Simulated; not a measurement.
## Single-point calculation of CH3F

- system: CH3F
- method: RKS SPW92 (LDA)/def2-SVP

The geometry is one partner of a complex, in the basis of both. The input adds 3 ghost centres (basis functions without nuclei or electrons, not drawn) at the places of a partner molecule, so the energy is that in the basis of the pair. The geometry comes from this level: PBE0-D4/def2-TZVP.

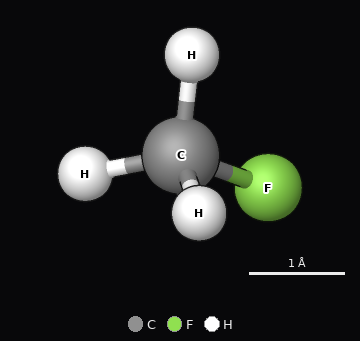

Fig. 1: The structure (ball-and-stick view, seen at a tilt).

### The input
```yaml
crystal:
  periodic: [false, false, false]
  atoms:
    - {symbol: C, position_ang: [0.049658, -0.103045, 1.522882]}
    - {symbol: F, position_ang: [0.248321, -0.933212, 0.429652]}
    - {symbol: H, position_ang: [-0.762605, -0.511804, 2.125062]}
    - {symbol: H, position_ang: [-0.210280, 0.894605, 1.164890]}
    - {symbol: H, position_ang: [0.972508, -0.067613, 2.103024]}
basis:
  gaussian:
    orbitals: def2-SVP
    ghost_atoms:
      - {symbol: C, position_ang: [-0.094787, 0.224268, -2.430534]}
      - {symbol: N, position_ang: [-0.263775, 0.821079, -3.394277]}
      - {symbol: H, position_ang: [0.060961, -0.324378, -1.520696]}
hamiltonian: {xc: lda}
```

Run as:
```bash
dft run in.yaml --threads 4 --pin off --events-out ev --progress --plain --max-ram 9574MiB
```

### Log
```
Functional definition: SPW92
  name "SPW92"
  cite "Dirac, Proc. Camb. Phil. Soc. 26, 376 (1930) doi:10.1017/S0305004100016108"
  cite "Slater, Phys. Rev. 81, 385 (1951) doi:10.1103/PhysRev.81.385"
  cite "Perdew & Wang, Phys. Rev. B 45, 13244 (1992) doi:10.1103/PhysRevB.45.13244"
  exchange = slater_x
  correlation = pw_c
729 factors; their error is unknown
mean field evaluation 1: about -3768.4671 eV, gradient 3.5e1 eV
mean field evaluation 2: about -3766.4714 eV, gradient 4.5e1 eV
mean field evaluation 4: about -3771.5166 eV, gradient 1.6e0 eV
mean field evaluation 8: about -3771.4971 eV, gradient 2.2e-2 eV
mean field -3771.49707933 eV, -138.5999612530 hartree, gradient 4.3e-5 eV, S^2 0.000000; 0 other end points of the search recorded, 0 dependent functions left out
reference -3771.49710616 eV, -138.5999622387 hartree; 9, 9 occupied and 67, 67 virtual orbitals, 729 factors
Total energy: -3771.49710616 eV, -138.5999622387 hartree
```

### Key numbers

- outcome: converged
- total energy: −3771.4971 eV
- SCF solution under orbital rotations: stable
- hardware: 4 threads of Arm Neoverse V2, 23 GiB of memory available, shared host
- peak memory: 0.43 GiB

Time and hardware: the run behind this (5 atoms in its input) took 0.2 s on 4 threads of Arm Neoverse V2. The machine was shared, so the time is rough. The program was a development build.
